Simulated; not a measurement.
## AlAu (Pm-3m): following an unstable mode

Wanted: the energy along a soft mode of AlAu (Pm-3m) and the structure at the end.

Method: DFT PBEsol, scalar-relativistic, plane waves, PAW; PAW set soft_1.

### 1. Starting point

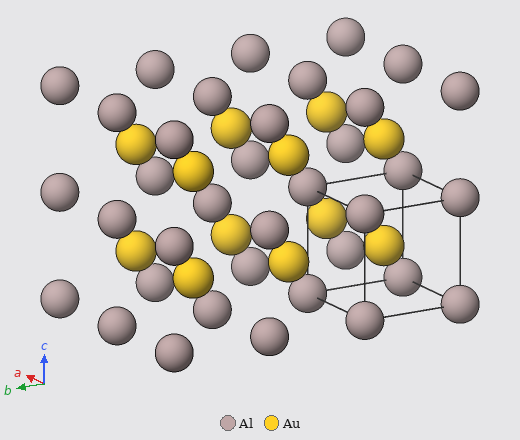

The starting structure, seen from a free direction (aluminium light grey, gold yellow). 2×3×2 cells are drawn. Some periodic images of atoms are drawn too.

### 2. Response at finite wavevector

The cell comes from relaxations at this level that are not shown. Stability and thermal properties need the whole zone. Linear response on a 4×4×4 q mesh gives force constants as far as a supercell of that size would.

input.yaml reads:

```yaml
crystal:
  lattice:
    - [3.1773803787, 0.0, 0.0]
    - [0.0, 3.1773803787, 0.0]
    - [0.0, 0.0, 3.1773803787]
  atoms:
    - { symbol: Al, position: [0.0, 0.0, 0.0] }
    - { symbol: Au, position: [0.5, 0.5, 0.5] }
kpoints:
  mp_grid: { grid: [16, 16, 16] }
hamiltonian:
  xc: pbesol
  pseudopotentials: { kind: paw, paw: { folder: soft_1 }, xc_functional: pbe }
scf:
  occupations: { method: methfessel_paxton, width: 0.2 }
output:
  eigenvalues: true
phonons:
  method: dfpt
  qmesh: [4, 4, 4]
  temperatures: { t_max: 1000, t_step: 50 }
  qpath:
    path:
      - [[0.0, 0.0, 0.0], [0.0, 0.5, 0.0], [0.5, 0.5, 0.0], [0.0, 0.0, 0.0], [0.5, 0.5, 0.5], [0.0, 0.5, 0.0]]
      - [[0.5, 0.5, 0.5], [0.5, 0.5, 0.0]]
    npoints: 10
```

The run is started by

```bash
$ dft run input.yaml --threads 4 --pin off --max-ram 10240MiB --backend cpu --events-out ev --progress --plain --runs-dir out
```

Numbers of over 12 decimals in the logs are rounded to 6 here.

What it wrote:

```text
Engine: dft, x86_64-unknown-linux-gnu
Pseudopotentials: kind: paw
Pseudopotential: Al, paw, valence charge 3, recommended cutoff 420 eV (normal), soft_1/Al.paw
Pseudopotential: Au, paw, valence charge 19, recommended cutoff 420 eV (normal), soft_1/Au.paw
Functional definition: PBEsol
  exchange = pbesol_x
  correlation = pbesol_c
Crystal: 2 atoms, lattice volume = 32.078 Å³
Basis set: ecut = 420 eV, 619 PW (Γ), exchange–correlation on 48×48×48 points (8 copies of the dense FFT grid, shifted against one another)
Bands: 15, of which v1, the nominal top of the filled ones, is band 11 counted from 1 (10 counted from 0)
Symmetry: 48 space group operations
k-points: 165 of 4096
Non-local potential: Al, projectors of the file, l = 0: 2, l = 1: 2, l = 2: 1
Non-local potential: Au, projectors of the file, l = 0: 3, l = 1: 2, l = 2: 2, l = 3: 1
PAW form: soft (Blöchl's): semilocal exchange-correlation on the pseudo side does not see the compensation charge
PAW frozen core: Al, regenerated for the run's functional, and the local potential with it (the file was generated under x = pbe(κ = 0.804, μ = 0.219515), c = pbe(β = 0.066725))
PAW frozen core: Au, regenerated for the run's functional, and the local potential with it (the file was generated under x = pbe(κ = 0.804, μ = 0.219515), c = pbe(β = 0.066725))
PAW one-centre angular grid: Al, 110 points (default); XC on 64 Gauss nodes
PAW one-centre angular grid: Au, 590 points (default); XC on 64 Gauss nodes
Initial density: superposition of atomic densities (chi_scale 0.1, normalization cell, long waves kept (reshape's long-wave potential 0.00 eV rms))
Initial wavefunctions: pseudopotential atomic-orbital guess
Functional: x = pbesol(κ = 0.804, μ = 0.123457), c = pbesol(β = 0.046)
SCF iter   1: F=—  HF=-13535.312844 eV  |F-HF|=—  |Δ(HF+E_count)|=         —  Δρ=1.12e-1  dr2=5.38e0  ethr=3.10e-3  ⟨swp⟩=4.1  Hψ=11231  notcnv=0
preconditioner: auto → none  [metal: Δε(μ)=0.009 eV  Ē_g=9.459 eV  σ=0.200 eV  W_gap=0.04  n_scr=6 (ndim 8)  ℏωp=24.5 eV  f_vac=0.000  D(μ)=0.86/eV (n_scr^D=6)  sad-step TF]
SCF iter   2: F=—  HF=-13534.481666 eV  |F-HF|=—  |Δ(HF+E_count)|=   8.31e-1  S|Δr|=    0.00e0  Δρ=6.62e-2  dr2=1.99e0  ethr=3.10e-3  ⟨swp⟩=2.7  Hψ=5290  notcnv=0  defer=6
SCF iter   3: F=—  HF=-13533.964081 eV  |F-HF|=—  |Δ(HF+E_count)|=   5.18e-1  S|Δr|=    0.00e0  Δρ=6.30e-3  dr2=2.08e-2  ethr=3.10e-3  ⟨swp⟩=2.1  Hψ=4270  notcnv=0  defer=6
SCF iter   4: F=—  HF=-13533.959179 eV  |F-HF|=—  |Δ(HF+E_count)|=   4.90e-3  S|Δr|=    0.00e0  Δρ=1.20e-3  dr2=5.01e-4  ethr=9.47e-5  ⟨swp⟩=2.1  Hψ=4695  notcnv=0  defer=6
SCF iter   5: F=—  HF=-13533.959066 eV  |F-HF|=—  |Δ(HF+E_count)|=   1.13e-4  S|Δr|=    0.00e0  Δρ=2.11e-4  dr2=1.81e-5  ethr=2.28e-6  ⟨swp⟩=2.4  Hψ=3473  notcnv=0  defer=6
SCF iter   6: F=—  HF=-13533.959063 eV  |F-HF|=—  |Δ(HF+E_count)|=   3.85e-6  S|Δr|=    0.00e0  Δρ=1.07e-5  dr2=6.07e-8  ethr=8.25e-8  ⟨swp⟩=2.2  Hψ=3489  notcnv=0  defer=6
SCF iter   7: F=—  HF=-13533.959062 eV  |F-HF|=—  |Δ(HF+E_count)|=   2.22e-7  S|Δr|=    0.00e0  Δρ=8.88e-7  dr2=1.32e-10  ethr=2.76e-10  ⟨swp⟩=2.1  Hψ=3636  notcnv=0  defer=6
SCF iter   8: F=-13533.959062 eV  HF=-13533.959062 eV  |F-HF|=3.64e-12  |Δ(HF+E_count)|=  6.37e-11  S|Δr|=    0.00e0  Δρ=1.57e-7  dr2=9.30e-12  ethr=1.00e-12  ⟨swp⟩=6.3  Hψ=11643  notcnv=0
the search or the solves at the SCF's close seem to have found levels that the self-consistency loop had missed (the run counts 1). By its estimate they hold under 1e-12 electrons; where the run keeps them, the occupations were computed again with them
SCF 1 converged in 8 iterations: F = -13533.959062 eV  dr2 = 9.30e-12
  greatest PAW one-centre occupation: 1.000 electrons in one spin orbital (limit 2), on the Au atom at site 1 (counted from 0), in its partial waves of l = 0
Initial density: read from a saved state, or passed on in memory by an earlier SCF of this step, an earlier step, the calling program or the single point that the run made first
iter 1 solved again at ethr=2.50e-9 eV; its pass at ethr=3.10e-3 eV (dr2=5.51e-7 eV) is discarded
SCF iter   1: F=—  HF=-13533.959062 eV  |F-HF|=—  |Δ(HF+E_count)|=         —  Δρ=1.66e-7  dr2=1.01e-11  ethr=2.50e-9  ⟨swp⟩=4.1  Hψ=19971  notcnv=0
preconditioner: auto → none  [metal: Δε(μ)=0.011 eV  Ē_g=10.369 eV  σ=0.200 eV  W_gap=0.05  n_scr=6 (ndim 8)  ℏωp=24.5 eV  f_vac=0.000  D(μ)=0.78/eV (n_scr^D=6)]
SCF iter   2: F=-13533.959062 eV  HF=-13533.959062 eV  |F-HF|=3.64e-12  |Δ(HF+E_count)|=   6.72e-8  S|Δr|=    0.00e0  Δρ=1.38e-7  dr2=5.05e-12  ethr=1.00e-12  ⟨swp⟩=2.6  Hψ=9888  notcnv=0
SCF 2 converged in 2 iterations: F = -13533.959062 eV  dr2 = 5.05e-12
phonons: the bands overlap, so this run is a metal and interpolates without the dipole-dipole term. If the crystal is really an insulator or semiconductor, its LO-TO splitting is missing
NSCF: frozen V_eff on 165 k-points
NSCF: frozen V_eff on 405 k-points
DFPT response loops at q = (0, 0, 0) (fractional): preconditioner auto → Kerker (q_TF=auto, 2.562 Å⁻¹) (partly filled bands, converged f_vac=0.000); β = 1.00, the filter's whole step (`scf.mixing.beta` (0.50) is not read by the response loops under this deck's `scf.mixing.preconditioner`; to damp them name `kerker` or `kerker_dos`, under which they read `scf.mixing.beta`, and type it under 1.00, their step now; both keys bind the ground state too); Broyden in place of MSR1
NSCF: frozen V_eff on 2592 k-points
DFPT response loops at q = (0, 0, 0.25) (fractional): mixed as the last ones told, above
NSCF: frozen V_eff on 1458 k-points
DFPT response loops at q = (0, 0, -0.5) (fractional): mixed as the last ones told, above
NSCF: frozen V_eff on 4608 k-points
DFPT response loops at q = (0, 0.25, 0.25) (fractional): mixed as the last ones told, above
NSCF: frozen V_eff on 2592 k-points
DFPT response loops at q = (0, 0.25, -0.5) (fractional): mixed as the last ones told, above
NSCF: frozen V_eff on 1458 k-points
DFPT response loops at q = (0, -0.5, -0.5) (fractional): mixed as the last ones told, above
NSCF: frozen V_eff on 4352 k-points
DFPT response loops at q = (0.25, 0.25, 0.25) (fractional): mixed as the last ones told, above
NSCF: frozen V_eff on 4608 k-points
DFPT response loops at q = (0.25, 0.25, -0.5) (fractional): mixed as the last ones told, above
NSCF: frozen V_eff on 2592 k-points
DFPT response loops at q = (0.25, -0.5, -0.5) (fractional): mixed as the last ones told, above
NSCF: frozen V_eff on 810 k-points
DFPT response loops at q = (-0.5, -0.5, -0.5) (fractional): mixed as the last ones told, above
SCF converged after 8 iterations
Stability not checked: this state was not tested for a lower state beside it, because cold or Methfessel-Paxton smearing, or corrected tetrahedra, fill the levels in a way that the test cannot read (fill_not_monotonic; see scf.lower_state_search)
Free energy (F): -13533.959062 eV
Harris-Foulkes:  -13533.959062 eV  (|F-HF|=3.64e-12)
Internal energy: -13533.958621 eV  (E = F + TS)
E sigma→0 (E₀):  -13533.958952 eV
Entropy (-TS):   -0.000441 eV (-0.221 meV/atom)
Fermi energy:    15.997068 eV
--- Per-component energies (eV) ---
  E_band       = -291.930362
  E_kinetic    = 601.460001
  E_local      = -2409.630157  (includes V_loc(G=0)·N_el)
  E_nonlocal   = 108.376199
  E_hartree    = 1050.123706
  E_xc         = -253.020458
  E_vxc        = -292.482957  (∫ρ·V_xc dr)
  E_paw        = -10045.635442  (= ΣΔE_a)
  E_vpaw       = -399.902275  (= ΣTr[D̂ρ^β])
  E_aug_tail   = 0.001591  (compensation charges beyond the density's cutoff)
  E_ewald      = -2585.962729
  E_core_change = 0.328666  (= ΣΔE_core)
  E_smearing   = -0.000441  (= −TS)
  E_closure    = 0.000000  (closes the sum)
  Σ components = -13533.959062   (vs F -13533.959062, Δ=0.00e0)
--- Band table (eV; the first three rows and the last of 165) ---
  k-point 0: bands = [... 7 lower, 11.0934, 11.0934, 11.0934, 18.7742, 18.7742, 18.7742, 23.0628, 23.3926]
  k-point 1: bands = [... 7 lower, 11.0496, 11.0496, 11.0980, 18.2425, 18.8788, 18.8788, 23.2120, 23.3161]
  k-point 2: bands = [... 7 lower, 10.9292, 10.9292, 11.1113, 17.1279, 19.1817, 19.1817, 23.1020, 23.3282]
  k-point 164: bands = [... 7 lower, 12.0463, 12.0463, 15.6239, 16.7183, 16.7183, 16.7183, 18.2421, 19.6988]
--- Phonons (Γ-DFPT): 2 representative perturbations + reference (Σ response iterations 7) ---
  ASR residual: 1.262e-4 → 0.000e0 eV/Å²; symmetrization residual: 6.966e-8 eV/Å²
  ASR residual per site (eV/Å²): 8.37e-6 1.26e-4
  Γ frequencies (cm⁻¹): 0.00 0.00 0.00 158.15 158.15 158.15
--- Phonons (arbitrary-q DFPT): 10 irreducible q on the 4×4×4 mesh ---
  q = [0.0000, 0.0000, 0.0000] (star 1, of the zone-centre solve; hermiticity 6.38e-8, symmetrization 2.22e-12): -0.00 -0.00 0.00 158.15 158.15 158.15
  q = [0.0000, 0.0000, 0.2500] (star 6, 4 solved perturbations in 4032 linear systems a pass and spin channel, the states on 1296 of 4096 k-point pairs; hermiticity 5.69e-7, symmetrization 3.31e-14): 22.70 22.70 64.93 170.86 170.86 224.96
  q = [0.0000, 0.0000, -0.5000] (star 3, 4 solved perturbations in 2268 linear systems a pass and spin channel, the states on 729 of 4096 k-point pairs; hermiticity 9.31e-14, symmetrization 3.41e-13): 30.90 30.90 79.73 178.55 178.55 283.16
  q = [0.0000, 0.2500, 0.2500] (star 12, 4 solved perturbations in 7056 linear systems a pass and spin channel, the states on 2304 of 4096 k-point pairs; hermiticity 5.05e-7, symmetrization 1.97e-13): -10.79 26.01 68.62 172.90 201.24 240.25
  q = [0.0000, 0.2500, -0.5000] (star 12, 6 solved perturbations on 1296 of 4096 k-point pairs; hermiticity 6.96e-7, symmetrization 5.01e-14): 20.17 49.13 49.29 172.48 212.06 256.53
  q = [0.0000, -0.5000, -0.5000] (star 3, 4 solved perturbations in 2268 linear systems a pass and spin channel, the states on 729 of 4096 k-point pairs; hermiticity 1.43e-6, symmetrization 3.16e-13): -42.52 -42.52 -23.08 163.78 234.72 234.72
  q = [0.2500, 0.2500, 0.2500] (star 8, 2 solved perturbations on 2176 of 4096 k-point pairs; hermiticity 5.90e-7, symmetrization 2.96e-12): 39.43 39.43 49.03 200.42 200.42 230.78
  q = [0.2500, 0.2500, -0.5000] (star 12, 4 solved perturbations in 7056 linear systems a pass and spin channel, the states on 2304 of 4096 k-point pairs; hermiticity 6.23e-7, symmetrization 1.42e-12): 32.51 34.80 54.60 200.75 207.11 237.89
  q = [0.2500, -0.5000, -0.5000] (star 6, 4 solved perturbations in 4032 linear systems a pass and spin channel, the states on 1296 of 4096 k-point pairs; hermiticity 6.16e-7, symmetrization 3.12e-13): 36.64 36.64 58.27 197.29 226.95 226.95
  q = [-0.5000, -0.5000, -0.5000] (star 1, 2 solved perturbations on 405 of 4096 k-point pairs; hermiticity 3.69e-13, symmetrization 1.59e-12): 69.40 69.40 69.40 219.86 219.86 219.86
  sum rule: each row above includes the acoustic sum rule's correction from the zone centre's row sums; it moved no ω² by more than (0.42 cm⁻¹)²
  mesh force constants: q→R imaginary residual 4.58e-18; ASR residual 1.262e-4 → 0.000e0 eV/Å²; symmetrization residual 1.776e-15 eV/Å²
  interpolated dispersion: 62 rows × 6 modes
  density of states and harmonic sums: on the 20×20×20 q-mesh, interpolated from the force constants of a 4×4×4 supercell (no non-analytic term)
  largest difference from the sums on the solved wave vectors: F 6.14e-2 eV, S 7.42e-5 and C_V 1.34e-5 eV/K
  zero-point energy: 0.045748 eV/cell   skipped modes (ω ≤ 0): 86, of them read as no rigid motion or as one in doubt: 83 (2.259e-1 modes/cell left out, lowest -42.52 cm⁻¹)   left out of the sums: 3.77e-2 of the cell's modes: C_V's classical limit lies that fraction below 3 k_B per atom; for a crystal, a wire or a layer, F and S can be off by more, and a phonons.interpolated_qmesh denser along its periods is the remedy for the sampling
```

Run time: 3.6 min. Hardware: 4 threads of Intel Xeon 6975P-C (Granite Rapids), shared host; peak memory 2.5 GiB.

Reading the cycles: dr2 is the Hartree energy of the density residual (eV), the measure of convergence; HF is the Harris–Foulkes estimate of the energy, which meets the free energy F at convergence.

This step gave:

* volume per atom: 16.04 Å³
* gap on the k-mesh: 0 eV
* sum-rule residual before enforcement: 1.26e-4 eV/Å²
* lowest frequency on the path: -42.52 cm⁻¹
* point group: m-3m
* highest frequency on the path or at a solved wavevector: 283.2 cm⁻¹
* highest optical mode at the zone centre (no LO-TO term): 158.2 cm⁻¹
* lowest optical zone-centre mode: 158.2 cm⁻¹
* lowest mode on the q mesh (acoustic modes at Γ apart): -42.52 cm⁻¹

Frequencies (cm⁻¹) solved at each irreducible wavevector; negative means imaginary. Frequencies by wavevector, by row:

```
q in reciprocal lattice units  star  mode 1  mode 2  mode 3  mode 4  mode 5  mode 6
                        0 0 0     1       0       0       0   158.2   158.2   158.2
                     0 0 0.25     6    22.7    22.7    64.9   170.9   170.9     225
                     0 0 -0.5     3    30.9    30.9    79.7   178.6   178.6   283.2
                  0 0.25 0.25    12   -10.8      26    68.6   172.9   201.2   240.2
                  0 0.25 -0.5    12    20.2    49.1    49.3   172.5   212.1   256.5
                  0 -0.5 -0.5     3   -42.5   -42.5   -23.1   163.8   234.7   234.7
               0.25 0.25 0.25     8    39.4    39.4      49   200.4   200.4   230.8
               0.25 0.25 -0.5    12    32.5    34.8    54.6   200.8   207.1   237.9
               0.25 -0.5 -0.5     6    36.6    36.6    58.3   197.3   226.9   226.9
               -0.5 -0.5 -0.5     1    69.4    69.4    69.4   219.9   219.9   219.9
```

Interpolated from a 4×4×4 q mesh. Phonon branches along the path, in cm⁻¹:

```
    point  branch 1  branch 2  branch 3  branch 4  branch 5  branch 6
        Γ         0         0         0       158       158       158
        X        31        31        80       178       178       283
        M       -42       -42       -23       164       235       235
        Γ         0         0         0       158       158       158
        R        69        69        69       220       220       220
        X        31        31        80       178       178       283
jump to R        69        69        69       220       220       220
        M       -42       -42       -23       164       235       235
```

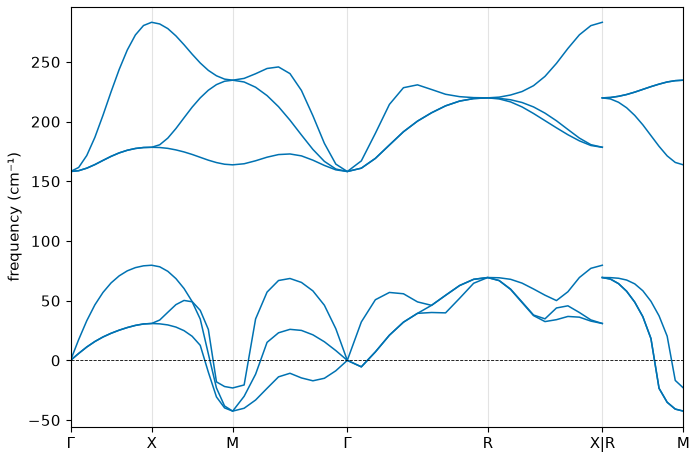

Phonon branches along the path.

Symmetry leaves 10 wavevectors to solve. The lowest mode among them, the acoustic zeros apart, lies at q = (0, -0.5, -0.5) and is imaginary, 42.5i cm⁻¹, so the energy falls along it.

### 3. The mode frozen in, largest atomic shift 0 Å

The mode followed lies at q = (0, -0.5, -0.5) with frequency 42.5i cm⁻¹ and is 2-fold degenerate, the softest among the wavevectors solved. At small amplitude the distorted cell has space group no. 51 by a symmetry search on the positions. The undistorted cell that holds it gives the zero of energy on the same k mesh.

System of this step: AlAu. It takes space group Pm-3m (No. 221, cubic). Conventional cell: a = 3.177 Å, b = 3.177 Å, c = 3.177 Å, α = 90.00°, β = 90.00°, γ = 90.00°. Al has 8 Au at 2.75 Å nearest. Nearest to Au lie 8 Al at 2.75 Å. Farther neighbours are not listed.

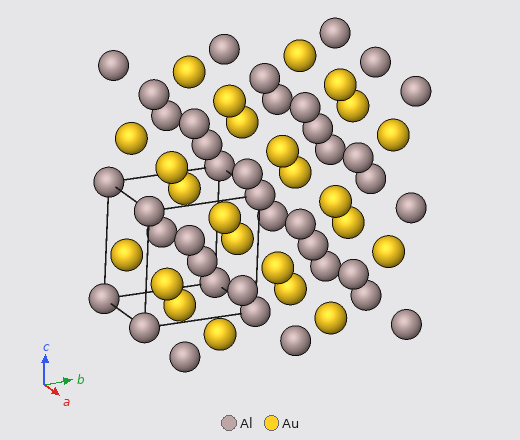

The cell of this step (aluminium light grey, gold yellow). 2×2×2 cells are drawn. Some periodic images of atoms are drawn too.

input.yaml, the sections that differ from step 2:

```yaml
crystal:
  lattice:
    - [-3.1773803787, 0.0, 0.0]
    - [0.0, -3.1773803787, -3.1773803787]
    - [0.0, -3.1773803787, 3.1773803787]
  atoms:
    - { symbol: Al, position: [0.0, 0.0, 0.0] }
    - { symbol: Al, position: [0.0, 0.5, 0.5] }
    - { symbol: Au, position: [0.5, 0.0, 0.5] }
    - { symbol: Au, position: [0.5, 0.5, 0.0] }
kpoints:
  mp_grid: { grid: [14, 10, 10] }
output:
  forces: true
  stress: true
  eigenvalues: true
# hamiltonian, scf: as in step 2
# phonons: removed
```

What it wrote:

```text
[...]
Crystal: 4 atoms, lattice volume = 64.156 Å³
Basis set: ecut = 420 eV, 1243 PW (Γ), exchange–correlation on 48×64×64 points (8 copies of the dense FFT grid, shifted against one another)
Bands: 27, of which v1, the nominal top of the filled ones, is band 22 counted from 1 (21 counted from 0)
Symmetry: 32 space group operations
[...]
k-points: 168 of 1400
[...]
k-point 0: bands = [... 18 lower, 11.9942, 12.2445, 12.2445, 14.6744, 16.8746, 18.7742, 18.7742, 18.7745, ... 1 higher]
  k-point 1: bands = [... 18 lower, 11.5365, 11.8010, 12.7481, 15.0644, 17.1318, 18.4394, 18.5276, 18.9085, ... 1 higher]
  k-point 2: bands = [... 18 lower, 11.0235, 11.0758, 13.3994, 15.5433, 17.7563, 17.9268, 18.0187, 19.2984, ... 1 higher]
  k-point 167: bands = [... 18 lower, 12.2439, 12.2439, 12.2454, 12.2454, 14.6740, 14.6740, 16.8741, 16.8741, ... 1 higher]
[key lines of the parts left out:]
SCF converged after 8 iterations
Free energy (F): -27067.922129 eV
Fermi energy:    15.984981 eV
P = ⅓ Tr σ = -0.0831 GPa (-0.831 kbar)
```

The job ended after 2 s (4 threads; peak memory 0.55 GiB).

This step gave:

```
pressure                         : -0.08309 GPa
energy from the undistorted cell : 0 meV/atom
```

The run ends at a pressure of -0.08 GPa.

### 4. The mode frozen in, largest atomic shift 0.14 Å

The atoms are moved along the unstable eigenvector, the largest shift by 0.14 Å, with the cell fixed.

input.yaml, the sections that differ from step 3:

```yaml
crystal:
  lattice:
    - [-3.1773803787, 0.0, 0.0]
    - [0.0, -3.1773803787, -3.1773803787]
    - [0.0, -3.1773803787, 3.1773803787]
  atoms:
    - { symbol: Al, position: [0.0, 0.031156153, 0.0] }
    - { symbol: Al, position: [0.0, 0.468843847, 0.5] }
    - { symbol: Au, position: [0.5, -0.0305718594, 0.5] }
    - { symbol: Au, position: [0.5, 0.5305718594, 0.0] }
# kpoints, hamiltonian, scf, output: as in step 3
```

What it wrote:

```text
[...]
Crystal: 4 atoms, lattice volume = 64.156 Å³
Basis set: ecut = 420 eV, 1243 PW (Γ), exchange–correlation on 48×64×64 points (8 copies of the dense FFT grid, shifted against one another)
Bands: 27, of which v1, the nominal top of the filled ones, is band 22 counted from 1 (21 counted from 0)
Symmetry: 8 space group operations
[...]
k-points: 288 of 1400
[...]
k-point 0: bands = [... 18 lower, 11.9067, 12.2342, 12.4665, 14.5726, 16.7648, 18.7708, 18.9781, 19.0236, ... 1 higher]
  k-point 1: bands = [... 18 lower, 11.6791, 11.7925, 12.7796, 14.9303, 17.0455, 18.6764, 18.7200, 18.9044, ... 1 higher]
  k-point 2: bands = [... 18 lower, 11.0743, 11.3534, 13.3197, 15.3372, 17.9520, 17.9970, 18.1441, 19.2926, ... 1 higher]
  k-point 287: bands = [... 18 lower, 12.3365, 12.3365, 12.4027, 12.4027, 14.6570, 14.6570, 16.7732, 16.7732, ... 1 higher]
[key lines of the parts left out:]
SCF converged after 8 iterations
Free energy (F): -27067.940509 eV
Fermi energy:    15.919568 eV
P = ⅓ Tr σ = -0.1891 GPa (-1.891 kbar)
```

It took 3.6 s on 4 threads; peak memory 0.65 GiB.

This step gave:

```
pressure                         : -0.1891 GPa
energy from the undistorted cell : -4.599 meV/atom
```

The energy, extrapolated to zero smearing, is -4.60 meV/atom against the undistorted cell.

The run ends at a pressure of -0.19 GPa, with forces up to 0.086 eV/Å.

(Continued in part 2 of 3.)

[Logs are printed without paths, hosts, clocks, repeated set-up lines and the standing remarks that a program may print on its own settings, such as how far it seeks lower states.]

[Hosts, paths, dates, database ids (printed as entryN), source tags and the programs' standing remarks are cut or masked in the printed files.]
